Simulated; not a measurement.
# TlCl: electron bands

TlCl (space group Fm3̄m, No. 225); a = 6.197 Å. The bands below were computed with LDA (a plane-wave cutoff of 420 eV and 8 × 8 × 8 k-points). Dots are the computed points. Zero is the top of the valence band.

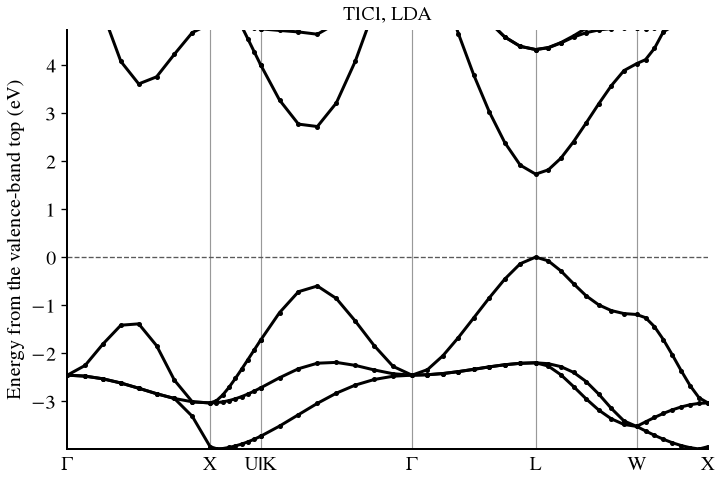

Both band edges lie at L on this path. The smallest gap on the path, 1.73 eV, is a vertical one to within 0.01 eV. LDA as a rule gives too small a gap, so the measured one is probably larger. Spin–orbit coupling is left out; with Tl in the crystal it would split and shift some of these bands, gaps included. This is not the usual form of TlCl, which has the space group Pm3̄m.

| point | highest filled (eV) | lowest empty (eV) | difference (eV) |
| --- | --- | --- | --- |
| Γ | −2.46 | 6.98 | 9.44 |
| X | −3.04 | 4.85 | 7.89 |
| U | −1.73 | 4.00 | 5.73 |
| K | −1.73 | 4.00 | 5.73 |
| L | 0.00 | 1.73 | 1.73 |
| W | −1.19 | 4.03 | 5.22 |

Some of these levels lie outside the frame of the plot.

Run times and hardware (LDA, TlCl, 2 atoms, k-mesh 8×8×8, cutoff 420 eV), all on 2 threads of Arm Neoverse V1, shared host:

| run | dense mesh | wall time |
| --- | --- | --- |
| cell relaxation | – | 1.6 s |
| SCF, dense-mesh levels and bands, from a saved state | 18×18×18 | 3.9 s |
